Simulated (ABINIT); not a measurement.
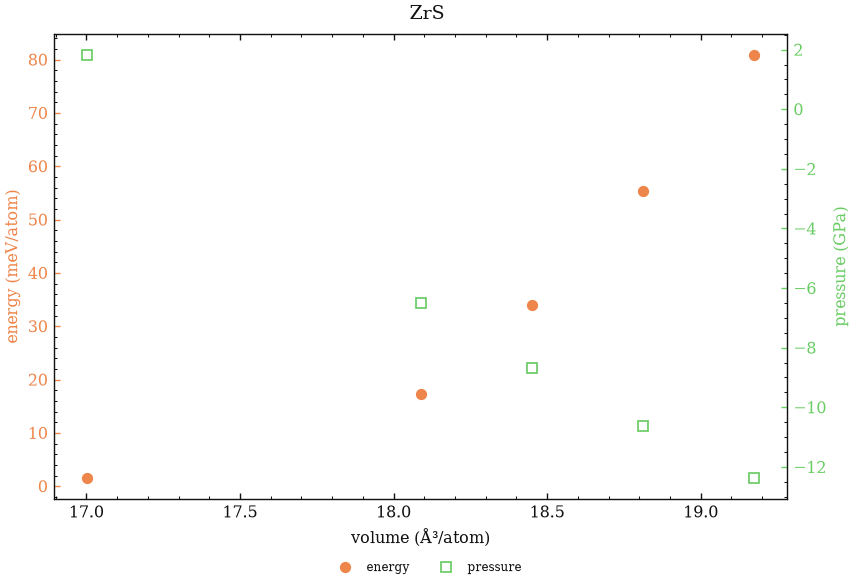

Plotted: energy and pressure against volume for ZrS, space group Fm-3m (No. 225).

Cell as given: a = 3.712 Å, b = 3.712 Å, c = 3.712 Å, α = 60.00°, β = 60.00°, γ = 60.00°; 2 atoms.

Computed with ABINIT 10.8.3: plane-wave DFT, no spin polarisation; energies at scaled volumes of the given cell, shape and fractions fixed, counted from the fit's minimum, third-order Birch-Murnaghan fit. Level: PBE with D3(BJ).

```tsv
setting	value
k mesh	9×9×9
occupations	Fermi–Dirac
smearing width	0.05 eV
potentials	JTH PAW PBE v2.0
wave cutoff	544.2 eV
program settings	ecut fine grid 1088.46 eV
```

The points at volume 17.36 Å³/atom and 17.73 Å³/atom are left out of the plot. What values does the calculation give there?

```csv
volume (Å³/atom),energy (meV/atom),pressure (GPa)
17.36,0.40,-1.27
17.73,5.92,-4.02
```

Caveats: pressures at fixed basis lie under the slope of the energies.

Run time: the PBE+D3(BJ) equation of state behind this (2 atoms in its input) took 88 s on one thread of Arm Neoverse V2. The command was `abinit run.abi > log 2>&1`. The host was shared, so the time is rough.
